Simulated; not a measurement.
# C2H3Cl3Si: molecular dynamics (part 1 of 2)

System: C2H3Cl3Si, SMILES C=C[Si](Cl)(Cl)Cl.
Method: UKS PBE/def2-SVP.

The geometry comes from this level: PBE0-D4/def2-TZVP. Figures and captions count atoms from 1; the log counts them from 0 in places.

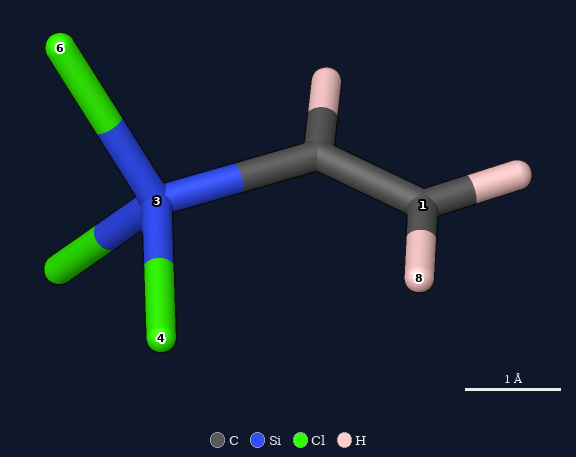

Figure 1. The starting structure (stick view, seen at a tilt; atoms are numbered from 1 in the order of the input). Bond lengths as drawn: Cl–Si 2.04 Å, C–C 1.33 Å, C–H 1.09 Å and C–Si 1.84 Å.

## Input
```yaml
crystal:
  periodic: [false, false, false]
  atoms:
    - {symbol: C, position_ang: [-0.472610, -0.383942, 1.480974]}
    - {symbol: C, position_ang: [0.370425, 0.212241, 0.644617]}
    - {symbol: Si, position_ang: [0.200871, 0.167144, -1.183365]}
    - {symbol: Cl, position_ang: [-1.437071, -0.908973, -1.735762]}
    - {symbol: Cl, position_ang: [1.853143, -0.675510, -2.026103]}
    - {symbol: Cl, position_ang: [0.023644, 2.056734, -1.923844]}
    - {symbol: H, position_ang: [-0.337853, -0.334022, 2.557140]}
    - {symbol: H, position_ang: [-1.330523, -0.945376, 1.125182]}
    - {symbol: H, position_ang: [1.218474, 0.765406, 1.043964]}
basis:
  gaussian: {orbitals: def2-SVP}
magnetization: {spin_polarized: true, initial_magnetization: 0}
hamiltonian: {xc: {name: PBE}}
md: {timestep: 0.5 fs, n_steps: 20, ensemble: nvt_langevin, temperature: 700, initial_velocities: maxwell_boltzmann, friction: 0.01, seed: 166}
```

Launched with:
```bash
dft run in.yaml --threads 4 --pin off --events-out ev --progress --plain --max-ram 10444MiB
```

## The program's output
```
Functional definition: PBE
  name "PBE"
  cite "Perdew, Burke & Ernzerhof, Phys. Rev. Lett. 77, 3865 (1996) doi:10.1103/PhysRevLett.77.3865"
  parent pbe
  parameter kappa = 0.804
  parameter beta = 0.06672455060314922
  exchange = pbe_x(kappa = kappa, mu = beta*pi^2/3)
  correlation = pbe_c(beta = beta)
1271 factors; their error is unknown
mean field evaluation 1: about -47527.1087 eV, gradient 3.6e1 eV
mean field evaluation 2: about -47514.3199 eV, gradient 5.8e1 eV
mean field evaluation 4: about -47533.8666 eV, gradient 6.6e0 eV
mean field evaluation 8: about -47534.0945 eV, gradient 2.0e-1 eV
mean field evaluation 16: about -47534.0077 eV, gradient 9.2e-4 eV
mean field -47534.00770000 eV, -1746.8425632673 hartree, gradient 5.3e-5 eV, S^2 0.000000; 0 other end points of the search recorded, 0 dependent functions left out
the calculation of the forces begins
reference -47534.00773160 eV, -1746.8425644286 hartree; 40, 40 occupied and 75, 75 virtual orbitals, 1271 factors
md step     0: t =     0.00 fs  T =   622.2 K  F+E_penalty+E_count = -47534.00770000 eV  E_kin = 0.723856 eV  (32 SCF iters)
these checks for a lower state are left out or cut short: starts, cluster_reference, orbital_swaps, neighbouring_geometries, increment
1271 factors; their error is unknown
mean field -47533.98035678 eV, -1746.8415584225 hartree, gradient 2.3e-5 eV, S^2 0.000000; 0 other end points of the search recorded, 0 dependent functions left out
[... from here on the field's lines of each further geometry are left out, up to the last ...]
md step     1: t =     0.50 fs  T =   629.0 K  F+E_penalty+E_count = -47533.98035678 eV  E_kin = 0.731793 eV  (33 SCF iters)
md step     2: t =     1.00 fs  T =   573.5 K  F+E_penalty+E_count = -47533.93065315 eV  E_kin = 0.667212 eV  (33 SCF iters)
md step     3: t =     1.50 fs  T =   543.9 K  F+E_penalty+E_count = -47533.87679770 eV  E_kin = 0.632766 eV  (33 SCF iters)
md step     4: t =     2.00 fs  T =   490.9 K  F+E_penalty+E_count = -47533.83813096 eV  E_kin = 0.571032 eV  (33 SCF iters)
md step     5: t =     2.50 fs  T =   507.0 K  F+E_penalty+E_count = -47533.81946693 eV  E_kin = 0.589767 eV  (34 SCF iters)
md step     6: t =     3.00 fs  T =   523.4 K  F+E_penalty+E_count = -47533.81366500 eV  E_kin = 0.608924 eV  (34 SCF iters)
md step     7: t =     3.50 fs  T =   535.4 K  F+E_penalty+E_count = -47533.81348575 eV  E_kin = 0.622851 eV  (34 SCF iters)
md step     8: t =     4.00 fs  T =   506.1 K  F+E_penalty+E_count = -47533.80404077 eV  E_kin = 0.588784 eV  (34 SCF iters)
md step     9: t =     4.50 fs  T =   473.7 K  F+E_penalty+E_count = -47533.77635969 eV  E_kin = 0.551082 eV  (34 SCF iters)
md step    10: t =     5.00 fs  T =   449.4 K  F+E_penalty+E_count = -47533.72916633 eV  E_kin = 0.522813 eV  (34 SCF iters)
md step    11: t =     5.50 fs  T =   397.6 K  F+E_penalty+E_count = -47533.67046215 eV  E_kin = 0.462568 eV  (34 SCF iters)
md step    12: t =     6.00 fs  T =   364.6 K  F+E_penalty+E_count = -47533.61211585 eV  E_kin = 0.424191 eV  (35 SCF iters)
md step    13: t =     6.50 fs  T =   337.2 K  F+E_penalty+E_count = -47533.56024021 eV  E_kin = 0.392267 eV  (34 SCF iters)
md step    14: t =     7.00 fs  T =   317.8 K  F+E_penalty+E_count = -47533.52273605 eV  E_kin = 0.369758 eV  (35 SCF iters)
md step    15: t =     7.50 fs  T =   304.9 K  F+E_penalty+E_count = -47533.50401063 eV  E_kin = 0.354671 eV  (34 SCF iters)
md step    16: t =     8.00 fs  T =   315.2 K  F+E_penalty+E_count = -47533.50441416 eV  E_kin = 0.366737 eV  (34 SCF iters)
md step    17: t =     8.50 fs  T =   324.0 K  F+E_penalty+E_count = -47533.52311073 eV  E_kin = 0.376885 eV  (35 SCF iters)
md step    18: t =     9.00 fs  T =   376.0 K  F+E_penalty+E_count = -47533.56103165 eV  E_kin = 0.437464 eV  (33 SCF iters)
md step    19: t =     9.50 fs  T =   431.0 K  F+E_penalty+E_count = -47533.61379109 eV  E_kin = 0.501423 eV  (33 SCF iters)
the calculation of the forces begins
reference -47533.66764191 eV, -1746.8300663629 hartree; 40, 40 occupied and 75, 75 virtual orbitals, 1271 factors
1271 factors; their error is unknown
mean field evaluation 192: about -47533.6676 eV, gradient 2.9e-2 eV
mean field -47533.66761018 eV, -1746.8300651970 hartree, gradient 2.4e-5 eV, S^2 0.000000; 1 other end points of the search recorded, 0 dependent functions left out
the calculation of the forces begins
reference -47533.66764191 eV, -1746.8300663629 hartree; 40, 40 occupied and 75, 75 virtual orbitals, 1271 factors
md step    20: t =    10.00 fs  T =   473.3 K  F+E_penalty+E_count = -47533.66761018 eV  E_kin = 0.550642 eV  (33 SCF iters)
```

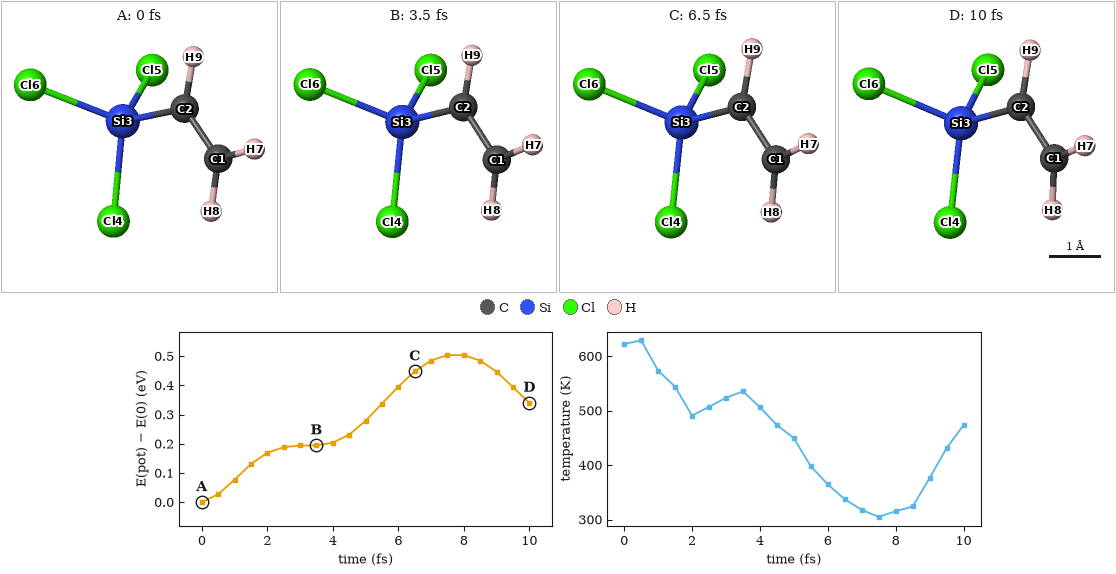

Figure 2. Frames of the molecular dynamics (ball-and-stick, seen at a tilt) above the curves, on which the letters mark them. The trajectory kept here has 21 frames over 10 fs. The temperature starts at 622 K, ranges from 305 to 629 K and averages 372 K over the second half. The potential energy ends 0.340 eV above its first value. After an unweighted best fit of the last frame on the first, the root-mean-square displacement is 0.10 Å, and H9 has moved furthest (0.16 Å).

```
Total energy: -47533.66764191 eV, -1746.8300663629 hartree
Atom 0 at    -0.457012    -0.361436     1.509840 Å, force     1.531250     0.526745    -2.409362 eV/Å
Atom 1 at     0.426059     0.209359     0.622887 Å, force     0.048166    -0.638973     0.381492 eV/Å
Atom 2 at     0.201939     0.092610    -1.228353 Å, force    -0.885900     1.905105     1.723609 eV/Å
Atom 3 at    -1.462470    -0.910899    -1.745049 Å, force    -0.903340    -0.653859    -0.334612 eV/Å
Atom 4 at     1.824218    -0.627829    -2.047173 Å, force     2.111590    -1.167700    -1.235244 eV/Å
Atom 5 at     0.042950     2.065922    -1.868571 Å, force    -0.124368     0.040300    -0.135285 eV/Å
Atom 6 at    -0.301461    -0.198798     2.545797 Å, force    -0.022369    -0.107940     1.651908 eV/Å
Atom 7 at    -1.214709    -1.057273     1.117512 Å, force    -0.403591     0.298637     0.253453 eV/Å
Atom 8 at     1.418271     0.712952     0.906105 Å, force    -1.351438    -0.202314     0.104041 eV/Å
Dipole moment:     0.050118    -0.174000     0.319449 e Å
```

## Trajectory as extended XYZ (Å, eV, eV/Å), 21 frames, from step=0 to step=20
```
9
Properties=species:S:1:pos:R:3:forces:R:3 step=0 time_fs=0.0 energy=-47534.00770 temperature=622.2
C    -0.4726   -0.3839    1.4810   -0.3015  -0.2152   0.3542
C     0.3704    0.2122    0.6446    0.2765   0.2042  -0.5079
Si    0.2009    0.1671   -1.1834    0.0515   0.0261   0.2234
Cl   -1.4371   -0.9090   -1.7358   -0.5723  -0.3765  -0.1782
Cl    1.8531   -0.6755   -2.0261    0.5655  -0.2894  -0.2742
Cl    0.0236    2.0567   -1.9238   -0.0612   0.6463  -0.2391
H    -0.3379   -0.3340    2.5571    0.0668   0.0213   0.6249
H    -1.3305   -0.9454    1.1252   -0.5058  -0.3311  -0.2050
H     1.2185    0.7654    1.0440    0.4805   0.3144   0.2020
9
Properties=species:S:1:pos:R:3:forces:R:3 step=1 time_fs=0.5 energy=-47533.98036 temperature=629.0
C    -0.4758   -0.3841    1.4822    0.6210   0.3595   0.5482
C     0.3768    0.2131    0.6433   -0.5972  -0.3900  -0.5697
Si    0.2015    0.1626   -1.1860    0.0017   0.1416   0.3249
Cl   -1.4382   -0.9088   -1.7356   -0.5966  -0.3976  -0.1869
Cl    1.8510   -0.6726   -2.0266    0.6652  -0.3511  -0.3409
Cl    0.0248    2.0570   -1.9211   -0.0651   0.6115  -0.2324
H    -0.3312   -0.3180    2.5656   -0.0396  -0.0458   0.2990
H    -1.3082   -0.9496    1.1209   -1.0097  -0.6291  -0.3367
H     1.2138    0.7546    1.0293    1.0204   0.7010   0.4945
9
Properties=species:S:1:pos:R:3:forces:R:3 step=2 time_fs=1.0 energy=-47533.93065 temperature=573.5
C    -0.4786   -0.3843    1.4834    1.4288   0.8754   0.8097
C     0.3832    0.2140    0.6424   -1.4165  -0.9427  -0.6432
Si    0.2021    0.1583   -1.1887   -0.0483   0.2586   0.4326
Cl   -1.4393   -0.9086   -1.7353   -0.6242  -0.4201  -0.1971
Cl    1.8488   -0.6696   -2.0270    0.7675  -0.4134  -0.4081
Cl    0.0260    2.0573   -1.9185   -0.0695   0.5786  -0.2264
H    -0.3236   -0.3031    2.5767   -0.1613  -0.1279  -0.0999
H    -1.2895   -0.9553    1.1155   -1.3996  -0.8663  -0.4330
H     1.2133    0.7439    1.0145    1.5233   1.0578   0.7654
9
Properties=species:S:1:pos:R:3:forces:R:3 step=3 time_fs=1.5 energy=-47533.87680 temperature=543.9
C    -0.4812   -0.3841    1.4847    2.0457   1.2671   1.0334
C     0.3891    0.2148    0.6408   -2.0823  -1.3859  -0.6377
Si    0.2025    0.1538   -1.1911   -0.0978   0.3826   0.5241
Cl   -1.4401   -0.9085   -1.7348   -0.6540  -0.4438  -0.2083
Cl    1.8467   -0.6665   -2.0273    0.8704  -0.4756  -0.4748
Cl    0.0272    2.0576   -1.9158   -0.0740   0.5431  -0.2198
H    -0.3140   -0.2892    2.5892   -0.2949  -0.2193  -0.5221
H    -1.2757   -0.9631    1.1088   -1.5977  -0.9816  -0.4523
H     1.2168    0.7350    1.0017    1.8846   1.3132   0.9576
9
Properties=species:S:1:pos:R:3:forces:R:3 step=4 time_fs=2.0 energy=-47533.83813 temperature=490.9
C    -0.4833   -0.3835    1.4866    2.4316   1.4991   1.1109
C     0.3947    0.2152    0.6385   -2.4862  -1.6532  -0.5060
Si    0.2029    0.1494   -1.1936   -0.1444   0.5082   0.6059
Cl   -1.4409   -0.9085   -1.7344   -0.6858  -0.4687  -0.2205
Cl    1.8447   -0.6634   -2.0273    0.9728  -0.5369  -0.5412
Cl    0.0283    2.0578   -1.9132   -0.0784   0.5077  -0.2134
H    -0.3041   -0.2754    2.6012   -0.4204  -0.3087  -0.8808
H    -1.2671   -0.9730    1.1017   -1.5847  -0.9502  -0.3813
H     1.2247    0.7299    0.9923    1.9956   1.4028   1.0264
9
Properties=species:S:1:pos:R:3:forces:R:3 step=5 time_fs=2.5 energy=-47533.81947 temperature=507.0
C    -0.4848   -0.3827    1.4892    2.6261   1.5944   1.0399
C     0.3999    0.2154    0.6361   -2.5954  -1.7336  -0.2661
Si    0.2032    0.1449   -1.1962   -0.1914   0.6302   0.6881
Cl   -1.4418   -0.9086   -1.7342   -0.7158  -0.4925  -0.2324
Cl    1.8428   -0.6604   -2.0274    1.0742  -0.5970  -0.6068
Cl    0.0293    2.0579   -1.9105   -0.0831   0.4750  -0.2083
H    -0.2952   -0.2623    2.6116   -0.5273  -0.3902  -1.1476
H    -1.2619   -0.9842    1.0936   -1.4219  -0.8068  -0.2402
H     1.2375    0.7288    0.9852    1.8346   1.3205   0.9733
9
Properties=species:S:1:pos:R:3:forces:R:3 step=6 time_fs=3.0 energy=-47533.81367 temperature=523.4
C    -0.4859   -0.3819    1.4924    2.6980   1.5942   0.8257
C     0.4044    0.2158    0.6334   -2.4642  -1.6702   0.0651
Si    0.2034    0.1404   -1.1987   -0.2462   0.7548   0.7643
Cl   -1.4431   -0.9087   -1.7343   -0.7382  -0.5124  -0.2416
Cl    1.8410   -0.6575   -2.0275    1.1763  -0.6575  -0.6721
Cl    0.0301    2.0580   -1.9077   -0.0874   0.4405  -0.2034
H    -0.2866   -0.2505    2.6189   -0.6167  -0.4611  -1.3110
H    -1.2582   -0.9969    1.0840   -1.1718  -0.5907  -0.0511
H     1.2543    0.7312    0.9808    1.4501   1.1024   0.8241
```

Cost: a run of the calculation behind this (9 atoms in its input) took 40 s of wall time on 4 threads of Arm Neoverse V2. The host was shared with other jobs. The program was a development build.
